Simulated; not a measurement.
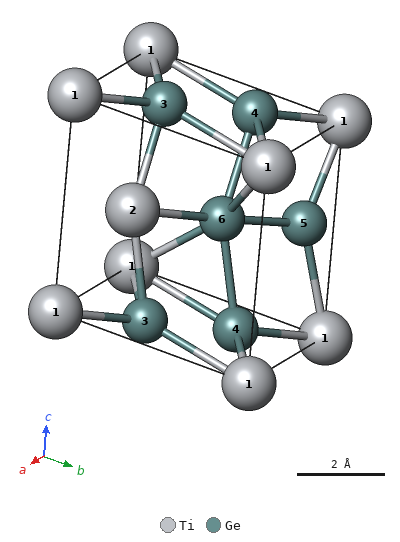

*The input geometry (ball-and-stick view of the cell of the calculation, set on other vectors, seen slightly off an axis; atoms are numbered from 1 in the order of the input).*

TiGe2: single-point calculation

System: TiGe2 (P1, 6 atoms in the cell).
Method: DFT PBEsol, scalar-relativistic, plane waves, PAW, no spin polarisation.

The structure derives from an entry of the Crystallography Open Database. It belongs to a series of runs on one base structure; here: atom 5 moved 0.30 A. Figures and captions count atoms from 1; the log counts them from 0 in places.

Input file:
```yaml
crystal:
  lattice:
    - [0.0, 4.3662649895, 4.2629633783]
    - [2.4961976186, 0.0, 4.2629633783]
    - [2.4961976186, 4.3662649895, 0.0]
  atoms:
    - { symbol: Ti, position: [-0.0079327409, -0.0034325222, 0.0053162264] }
    - { symbol: Ti, position: [0.2420672591, 0.2465674778, 0.2553162264] }
    - { symbol: Ge, position: [0.6603940292, 0.6648942479, 0.3369894563] }
    - { symbol: Ge, position: [0.323740489, 0.3282407077, 0.6736429965] }
    - { symbol: Ge, position: [0.6213369345, 0.5988358408, 0.8917456379] }
    - { symbol: Ge, position: [0.9103940292, 0.9148942479, 0.5869894563] }
basis:
  ecutwfc: 420
kpoints:
  mp_grid: { grid: [10, 10, 10] }
hamiltonian:
  xc: pbesol
scf:
  occupations: { method: gaussian, width: 0.15 }
output:
  forces: true
  stress: true
  eigenvalues: true
```

Hardware: 2 threads of Arm Neoverse V1, 24 GiB of memory available, shared host.

Launched with:
```bash
dft run input.yaml --threads 2 --pin off --max-ram 5120MiB --backend cpu --events-out ev --progress --plain --runs-dir out
```

What the program printed:
```
Engine: dft, aarch64-unknown-linux-gnu
Pseudopotentials: kind: paw
Pseudopotential: Ti, paw, valence charge 12, recommended cutoff 420 eV (normal), Ti.paw
Pseudopotential: Ge, paw, valence charge 14, recommended cutoff 420 eV (normal), Ge.paw
Functional definition: PBEsol
  exchange = pbesol_x
  correlation = pbesol_c
Crystal: 6 atoms, lattice volume = 92.925 Å³
Basis set: ecut = 420 eV, 1841 PW (Γ), exchange–correlation on 90×72×72 points (8 copies of the dense FFT grid, shifted against one another)
Bands: 48, of which v1, the nominal top of the filled ones, is band 40 counted from 1 (39 counted from 0)
Symmetry: 1 space group operations
Space group: P1 (ITA 1), of the structure as read, at distance tolerance 4.5e-5 Å
k-points: 504 of 1000 (time reversal used)
Non-local potential: Ti, projectors of the file, l = 0: 3, l = 1: 2, l = 2: 3, l = 3: 1
Non-local potential: Ge, projectors of the file, l = 0: 2, l = 1: 2, l = 2: 3, l = 3: 1
PAW form: soft (Blöchl's): semilocal exchange-correlation on the pseudo side does not see the compensation charge
PAW frozen core: Ti, regenerated for the run's functional, and the local potential with it (the file was generated under x = pbe(κ = 0.804, μ = 0.2195149727645171), c = pbe(β = 0.06672455060314922))
PAW frozen core: Ge, regenerated for the run's functional, and the local potential with it (the file was generated under x = pbe(κ = 0.804, μ = 0.2195149727645171), c = pbe(β = 0.06672455060314922))
PAW one-centre angular grid: Ti, 590 points (default); XC on 64 Gauss nodes
PAW one-centre angular grid: Ge, 590 points (default); XC on 64 Gauss nodes
Initial density: superposition of atomic densities (neutral atoms: chi_scale 0, normalization atom), corrected by the library's trained network
Initial wavefunctions: pseudopotential atomic-orbital guess
Functional: x = pbesol(κ = 0.804, μ = 0.12345679012345678), c = pbesol(β = 0.046)
SCF iter   1: F=—  HF=-21964.666441 eV  |F-HF|=—  |Δ(HF+E_count)|=         —  Δρ=4.47e-3  dr2=1.29e-2  ethr=1.77e-3  ⟨swp⟩=5.8  Hψ=97253  notcnv=0
preconditioner: auto → Kerker (q_TF=auto, 2.661 Å⁻¹)  [metal: Δε(μ)=0.003 eV  Ē_g=21.483 eV  σ=0.150 eV  W_gap=0.01  n_scr=34 (ndim 8)  ℏωp=33.6 eV  f_vac=0.000  D(μ)=2.30/eV (n_scr^D=16)]
SCF iter   2: F=—  HF=-21964.663113 eV  |F-HF|=—  |Δ(HF+E_count)|=   3.33e-3  Δρ=2.13e-3  dr2=3.20e-3  ethr=1.61e-5  ⟨swp⟩=2.0  Hψ=43890  notcnv=0
SCF iter   3: F=—  HF=-21964.662790 eV  |F-HF|=—  |Δ(HF+E_count)|=   3.24e-4  Δρ=7.83e-4  dr2=6.84e-4  ethr=4.01e-6  ⟨swp⟩=2.2  Hψ=29765  notcnv=0
SCF iter   4: F=—  HF=-21964.662676 eV  |F-HF|=—  |Δ(HF+E_count)|=   1.14e-4  Δρ=2.56e-4  dr2=1.06e-4  ethr=8.54e-7  ⟨swp⟩=3.0  Hψ=41108  notcnv=0
SCF iter   5: F=—  HF=-21964.662649 eV  |F-HF|=—  |Δ(HF+E_count)|=   2.69e-5  Δρ=5.00e-5  dr2=3.03e-6  ethr=1.32e-7  ⟨swp⟩=2.0  Hψ=28934  notcnv=0
SCF iter   6: F=—  HF=-21964.662647 eV  |F-HF|=—  |Δ(HF+E_count)|=   1.78e-6  Δρ=1.16e-5  dr2=1.74e-7  ethr=3.78e-9  ⟨swp⟩=2.0  Hψ=29134  notcnv=0
SCF iter   7: F=-21964.662647 eV  HF=-21964.662647 eV  |F-HF|=8.08e-9  |Δ(HF+E_count)|=   2.94e-8  Δρ=2.52e-6  dr2=7.87e-9  ethr=1.25e-10  ⟨swp⟩=7.6  Hψ=83747  notcnv=0
SCF 1 converged in 7 iterations: F = -21964.662647 eV  dr2 = 7.87e-9
  greatest PAW one-centre occupation: 0.999 electrons in one spin orbital (limit 2), on the Ti atom at site 0 (counted from 0), in its partial waves of l = 0
SCF converged after 7 iterations
Free energy (F): -21964.662647 eV
Harris-Foulkes:  -21964.662647 eV  (|F-HF|=8.08e-9)
Internal energy: -21964.636631 eV  (E = F + TS)
E sigma→0 (E₀):  -21964.649639 eV
Entropy (-TS):   -0.026016 eV (-4.336 meV/atom)
Fermi energy:    14.184087 eV
--- Per-component energies (eV) ---
  E_band       = -566.902164
  E_kinetic    = 1000.576016
  E_local      = -9506.514880  (includes V_loc(G=0)·N_el)
  E_nonlocal   = 1698.874361
  E_hartree    = 4171.409679
  E_xc         = -500.373119
  E_vxc        = -511.276205  (∫ρ·V_xc dr)
  E_paw        = -9960.244932  (= ΣΔE_a)
  E_vpaw       = -1591.379949  (= ΣTr[D̂ρ^β])
  E_aug_tail   = 0.001311  (compensation charges beyond the density's cutoff)
  E_ewald      = -8872.315581
  E_core_change = 3.950514  (= ΣΔE_core)
  E_smearing   = -0.026016  (= −TS)
  E_closure    = -0.000000  (closes the sum)
  Σ components = -21964.662647   (vs F -21964.662647, Δ=0.00e0)
--- Forces (eV/Å), atoms counted from 1 ---
  atom   1  Ti    -0.16741375     0.25445543     0.34570811
  atom   2  Ti    -0.12280986     0.02036251     0.37104226
  atom   3  Ge     0.17810202     0.30329517    -0.23729373
  atom   4  Ge    -0.02481951     0.09687769     0.43694654
  atom   5  Ge     0.16291986    -0.62805566    -1.72728593
  atom   6  Ge    -0.02597353    -0.04693935     0.81089828
  max |Σ_I F_I| component: 1.55e-5 eV/Å
--- Stress (GPa, compression-positive) ---
       -0.499382       0.841742       0.154683
        0.841742       1.967167      -0.188708
        0.154683      -0.188708       2.024958
  P = ⅓ Tr σ = 1.1642 GPa (11.642 kbar)
--- Band table (eV; the first three rows and the last of 504) ---
  k-point 0: bands = ["-42.2502", "-42.2047", "-18.6909", "-18.6881", "-18.6641", "-18.6059", "-18.6013", "-18.5735", "-10.3606", "-10.2540", "-10.2412", "-10.2373", "-10.2042", "-10.1763", "-10.1612", "-10.1588", "-10.1577", "-10.1429", "-10.1335", "-10.1062", "-10.1019", "-10.0961", "-10.0892", "-10.0684", "-10.0446", "-10.0429", "-10.0299", "-9.9992", "1.0418", "6.8125", "7.1167", "8.8142", "9.0099", "9.5482", "10.6079", "11.6351", "11.9009", "12.0917", "12.5077", "13.0313", "13.2752", "15.9251", "16.5485", "16.6214", "17.1393", "17.3410", "17.4418", "17.4591"]
  k-point 1: bands = ["-42.2501", "-42.2049", "-18.6915", "-18.6874", "-18.6645", "-18.6074", "-18.6003", "-18.5739", "-10.3577", "-10.2498", "-10.2401", "-10.2349", "-10.2066", "-10.1781", "-10.1697", "-10.1598", "-10.1517", "-10.1429", "-10.1346", "-10.1072", "-10.1012", "-10.0964", "-10.0885", "-10.0681", "-10.0450", "-10.0429", "-10.0297", "-10.0011", "1.1379", "6.6708", "6.8859", "8.3033", "9.4471", "9.8056", "10.7139", "11.4963", "11.7477", "12.1095", "12.8145", "13.1153", "13.2747", "15.8480", "16.4858", "16.7016", "16.9160", "17.0375", "17.1811", "17.5580"]
  k-point 2: bands = ["-42.2497", "-42.2052", "-18.6934", "-18.6851", "-18.6658", "-18.6102", "-18.5989", "-18.5747", "-10.3487", "-10.2442", "-10.2362", "-10.2265", "-10.2116", "-10.1836", "-10.1770", "-10.1639", "-10.1507", "-10.1431", "-10.1327", "-10.1124", "-10.0992", "-10.0958", "-10.0874", "-10.0682", "-10.0462", "-10.0431", "-10.0297", "-10.0048", "1.4207", "6.1121", "6.5370", "7.9041", "9.6434", "9.9714", "11.0725", "11.2278", "11.9855", "12.3620", "12.9894", "13.2523", "13.5885", "15.6010", "16.3143", "16.5615", "16.7016", "16.7916", "17.0714", "17.5888"]
  k-point 503: bands = ["-42.2486", "-42.2061", "-18.7002", "-18.6772", "-18.6705", "-18.6128", "-18.5996", "-18.5759", "-10.2953", "-10.2823", "-10.2417", "-10.2218", "-10.1949", "-10.1854", "-10.1671", "-10.1649", "-10.1501", "-10.1479", "-10.1295", "-10.1206", "-10.1102", "-10.0946", "-10.0889", "-10.0806", "-10.0472", "-10.0430", "-10.0294", "-10.0065", "2.7272", "4.2302", "5.7912", "7.4965", "9.3309", "9.5303", "11.4219", "11.8120", "12.3015", "13.1780", "14.1867", "14.3172", "14.9424", "15.4367", "15.6103", "16.0669", "16.2475", "16.2783", "16.9401", "18.0197"]
```

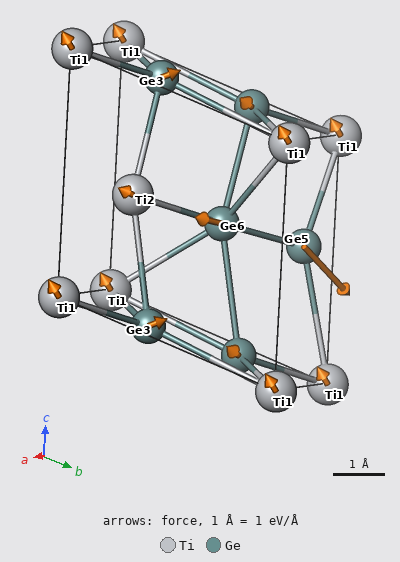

*Forces on the atoms as orange arrows (ball-and-stick view of the cell of the calculation, set on other vectors, seen at an oblique angle; atoms are numbered from 1 in the order of the input).*

The largest act on Ge5 (1.85 eV/Å); Ge6 (0.81 eV/Å). The geometry is not a stationary point of this energy.

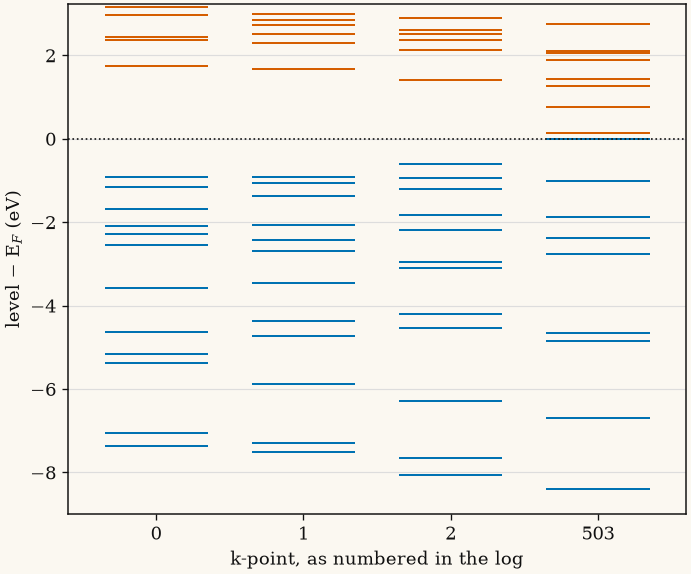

*Kohn–Sham levels near the Fermi level (dotted) at the few k-points that the log prints; levels within 0.02 eV of each other stand side by side.*

The system is metallic on the full mesh.

Key numbers:

| quantity | value |
| --- | --- |
| outcome | converged |
| space group (tolerance 0.01 Å) | P1 (1) |
| electrons treated | 80 |
| free energy | −21964.6626 eV |
| Fermi energy | 14.184 eV |
| gap on the k-point mesh | none (metallic) |
| pressure | 1.16 GPa |
| largest force (length of the vector) | 1.845 eV/Å |
| wall time | 2.1 min (CPU time 4.2 min) |
| peak memory | 1.6 GiB |
